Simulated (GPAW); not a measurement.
# X-ray absorption near the Cu K edge of CuSe₂ beside the emission into the same level

CuSe₂, orthorhombic, space group Pnnm (No. 58); a = 5.025 Å, b = 6.194 Å and c = 3.745 Å. The absorbing Cu atom has six Se at 2.56 Å as nearest neighbours. The Cu K edge was computed with LDA in GPAW, from dipole transitions into the empty bands. The core level stays filled, so the final states are those of the ground state. Each line is drawn as a Gaussian of 1.55 eV full width that widens to 3.5 eV at 25 eV.

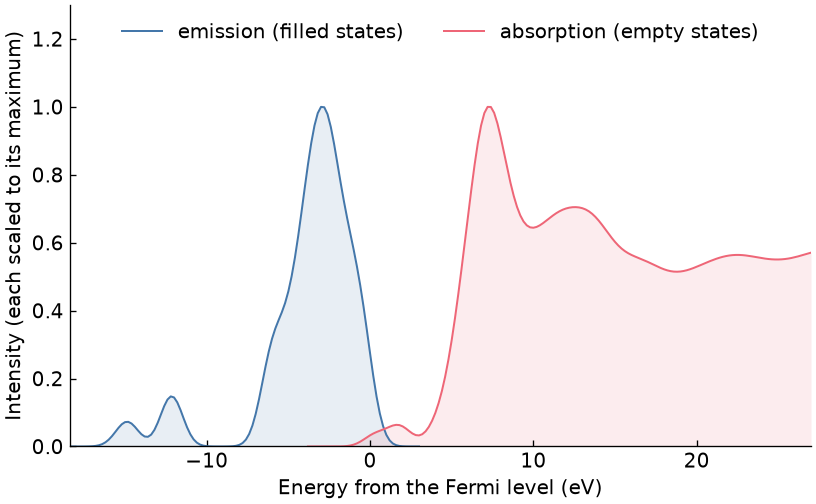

The emission is strongest 2.9 eV below the Fermi level, the absorption 7.3 eV above it. There is no gap on the mesh used, so the filled and empty parts meet. Both parts show the p character at the Cu atom: emission that of the filled bands, absorption that of the empty ones. Such bands belong to the neighbours as well. The missing core hole would change the absorption, in the first few eV most of all.

Run times and hardware (GPAW, LDA, CuSe2, 6 atoms, cutoff 430 eV), all on 4 MPI ranks of Arm Neoverse V2, shared host:

| run | k-mesh | spectrum's k-mesh | empty bands | wall time |
| --- | --- | --- | --- | --- |
| SCF | 5×4×7 | – | – | 15 s |
| core-level spectrum | 7×6×9 | 5×4×7 | 72 | 69 s |
